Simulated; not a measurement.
# InP (F-43m): modes against biaxial strain in the (001) plane, part 3 of 3

Wanted: the shifts of the zone-centre modes of InP (F-43m) with strain.

DFT PBE, scalar-relativistic, plane waves, PAW; PAW set soft_1.

So far, highest optical mode at the zone centre (no LO-TO term) (cm⁻¹): step 5 (modes at rest) 284; step 7 (occupations Gaussian, smearing width 0.02 eV, strain 3 %) 274.

The database entry behind the starting cell differs from later determinations by our own check (0.1 to 0.3 % short, probably kX units), so it need not match the best structure at ambient conditions.

In doubt: the program warns that the response may not be converged on this k-mesh (step 9), which bears on the force constants and all frequencies.

### 9. Zone-centre modes of the member: biaxial strain of -4 % in the (001) plane

The zone-centre modes follow for biaxial strain of -4 % in the (001) plane, with the response to a field.

The input, input.yaml:

```yaml
crystal:
  lattice:
    - [0.0, 2.8606654491, 3.1029044163]
    - [2.8606654491, 0.0, 3.1029044163]
    - [2.8606654491, 2.8606654491, 0.0]
  atoms:
    - { symbol: P, position: [0.75, 0.75, 0.75] }
    - { symbol: In, position: [0.0, 0.0, 0.0] }
kpoints:
  mp_grid: { grid: [20, 20, 20] }
hamiltonian:
  xc: pbe
  pseudopotentials: { kind: paw, paw: { folder: soft_1 } }
scf:
  occupations: { method: fixed }
output:
  eigenvalues: true
phonons:
  method: dfpt
  dielectric: true
  rigid_motions: translations
```

On the command line:

```sh
$ dft run input.yaml --threads 4 --pin off --max-ram 10240MiB --backend cpu --events-out ev --progress --plain --runs-dir out
```

Numbers of over 12 decimals in the logs are rounded to 6 here.

Log:

```text
[...]
Crystal: 2 atoms, lattice volume = 50.785 Å³
Basis set: ecut = 420 eV, 975 PW (Γ), exchange–correlation on 60×60×60 points (8 copies of the dense FFT grid, shifted against one another)
Bands: 13, of which v1, the nominal top of the filled ones, is band 9 counted from 1 (8 counted from 0)
Symmetry: 8 space group operations
k-points: 4004 of 8000 (irreducible under 1 space group operation, time reversal used)
[...]
optical modes at Γ + LO–TO along q̂ = [1.0000, 0.0000, 0.0000]:
      ω (cm⁻¹)  modes    IR ((D/Å)²/amu)
[...]
optical modes at Γ + LO–TO along q̂ = [0.0000, 1.0000, 0.0000]:
      ω (cm⁻¹)  modes    IR ((D/Å)²/amu)
[...]
304.88      1             7.2878
        327.59      1             5.7223
  optical modes at Γ + LO–TO along q̂ = [0.0000, 0.0000, 1.0000]:
      ω (cm⁻¹)  modes    IR ((D/Å)²/amu)
        293.63      2            11.4445
        345.62      1             7.2878
[key lines of the parts left out:]
SCF converged after 8 iterations
Free energy (F): -6354.028431 eV
Fermi energy:    7.056220 eV
```

Run time: 12 min. Hardware: 4 threads of Arm Neoverse V1, shared host; peak memory 8 GiB; 44 min of CPU time.

Numbers from this step:

```
sum-rule residual before enforcement                    : 1.47e-4 eV/Å²
miss of the charge sum rule                             : 0.003018 e
estimated error of the dielectric tensor                : 0.03567
estimated error of the Born charges                     : 0.01642 e
highest optical mode at the zone centre (no LO-TO term) : 304.9 cm⁻¹
lowest optical zone-centre mode                         : 293.6 cm⁻¹
mean high-frequency dielectric constant                 : 11.44
largest Born charge (third of the trace)                : -2.565 e
mean static dielectric constant                         : 14.40
top of the zone-centre spectrum with the field          : 345.6 cm⁻¹
```

Without the LO-TO term. Patterns of degenerate modes are one choice out of their space. Modes at Γ, with each element's share of the kinetic energy:

```
mode  frequency (cm⁻¹)  symmetry  P %  In %
   1               0.0  acoustic   21    79
   2               0.0  acoustic   21    79
   3               0.0  acoustic   21    79
   4             293.6         E   79    21
   5             293.6         E   79    21
   6             304.9        B2   79    21
```

Transverse modes. Infrared lines, with heights relative to the strongest:

```
position (cm⁻¹)  label  relative intensity
            294      E                 100
            305     B2                  64
```

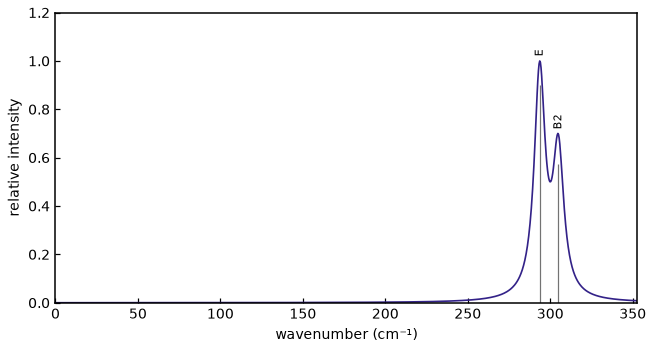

The infrared spectrum, broadened with Lorentzians of width 8 cm⁻¹; bars mark the lines.

Without the LO-TO term the lowest optical mode is real, 294 cm⁻¹, and the highest lies at 304.9 cm⁻¹.

The log warns of the k mesh: “the force constants stand on the 20×20×20 k-mesh, whose period is 10.23 times the interband length at k = (0.0000, 0.0000, 0.0000), direct gap 0.485 eV, under 14: take them and everything formed from them as unconverged”. So the frequencies of this run count as unconverged too.

### 10. The series together

The members are set side by side, also those not shown above.

Stress is positive in compression; energies are extrapolated to zero smearing, and E0 is that at rest; the axis is the normal of the plane; members with a gap under 0.05 eV are left out; the edges not held and the atoms are relaxed in each cell. State of the crystal along the series:

```
strain (%)  in-plane stress (GPa)  free strain along [001] (%)  E - E0 (meV/atom)  gap on mesh (eV)  ε∞ along the axis  ε∞ across the axis, mean  ε0 along the axis  ε0 across the axis, mean  largest Born charge in size, a third of the trace (e)  top mode with the field, highest of q along x, y and z (cm⁻¹)
        -4                  3.823                        4.129              24.27            0.4854              11.55                     11.39              14.84                     14.18                                                  2.565                                                          345.6
        -3                  2.781                        3.114              13.38            0.4821              11.52                     11.45              14.79                     14.31                                                  2.571                                                          339.3
        -2                  1.799                        2.089              5.832             0.473              11.55                     11.55               14.8                     14.51                                                   2.58                                                            333
        -1                 0.8741                        1.053              1.433             0.459              11.66                     11.69              14.89                     14.76                                                  2.592                                                          326.6
         0               0.006789                            0                  0            0.4409              11.88                     11.88              15.08                     15.08                                                  2.604                                                          320.1
         1                 -0.813                       -1.057              1.353            0.3286              12.26                     12.12              15.44                     15.47                                                  2.621                                                          317.6
         2                 -1.584                       -2.128              5.321            0.2193              12.96                     12.43              16.12                     15.95                                                  2.639                                                          314.8
         3                 -2.304                       -3.222              11.73            0.1133                  -                         -                  -                         -                                                      -                                                              -
```

Without the LO-TO term; optical modes are counted from below at rest and tracked from member to member by their patterns, and modes that stay within 0.3 cm⁻¹ of each other stand once; labels, where given, are those at rest; members with a gap under 0.05 eV are left out; the edges not held and the atoms are relaxed in each cell. Optical modes along the series:

```
strain (%)  optical mode 1 T2, singlet (cm⁻¹)  optical mode 2 T2, doublet (cm⁻¹)
        -4                              304.9                              293.6
        -3                              299.5                              291.6
        -2                              294.2                              289.4
        -1                              289.1                              286.9
         0                              284.1                              284.1
         1                              279.3                              281.1
         2                              274.6                              277.8
         3                                270                              274.3
```

Value and slope at zero strain of a cubic (a lower polynomial where under five rows exist) through the rows within 2 % of rest. Slopes at rest:

```
                      mode  frequency (cm⁻¹)  shift per percent of strain (cm⁻¹)  shift per GPa of compressive stress (cm⁻¹)
optical mode 1 T2, singlet             284.1                                -4.9                                        5.81
optical mode 2 T2, doublet             284.1                               -2.89                                        3.43
```

### 11. Results

| Quantity | Value |
| --- | --- |
| members | 8 |
| highest optical mode at the zone centre (no LO-TO term), at rest | 284.1 cm⁻¹ |
| biaxial modulus in the (001) plane | 84.3 GPa |
| optical mode 1 T2, singlet, shift per percent | -4.90 cm⁻¹ |
| optical mode 2 T2, doublet, shift per percent | -2.89 cm⁻¹ |

The stress changes by 0.84 GPa for each percent, a biaxial modulus of 84 GPa in the (001) plane. For each percent the free edge responds with -1.06 %. The strain lowers the symmetry: the level at 284.1 cm⁻¹ splits, into 304.9 and 293.6 cm⁻¹ at -4 %. The fastest shift in the table of slopes is -4.9 cm⁻¹ for each percent (optical mode 1 T2, singlet), or 5.8 cm⁻¹ for each GPa of compressive stress. For small strain, the measured shift of a line that Raman or infrared light can see, divided by its slope, estimates the stress, if the state of stress is of this kind. For infrared-active modes these slopes hold for the transverse lines; longitudinal ones carry the field and shift otherwise. The gap on the mesh falls to 0.11 eV within the series; members under 0.15 eV ran without the field response. At strain (%) 4 the gap on the mesh is under 0.05 eV, where mesh and smearing no longer suit, so this member is left out. With the field response the log warns that the k mesh is coarse for the force constants too, so the frequencies are to be taken as unconverged. These are harmonic frequencies at zero temperature: anharmonic shifts, linewidths and thermal expansion are left out. Only the zone centre was solved, so an instability at another wavevector cannot show here.

[Logs are printed without paths, hosts, clocks, repeated set-up lines and the standing remarks that a program may print on its own settings, such as how far it seeks lower states.]

[Hosts, paths, dates, database ids (printed as entryN), source tags and the programs' standing remarks are cut or masked in the printed files.]
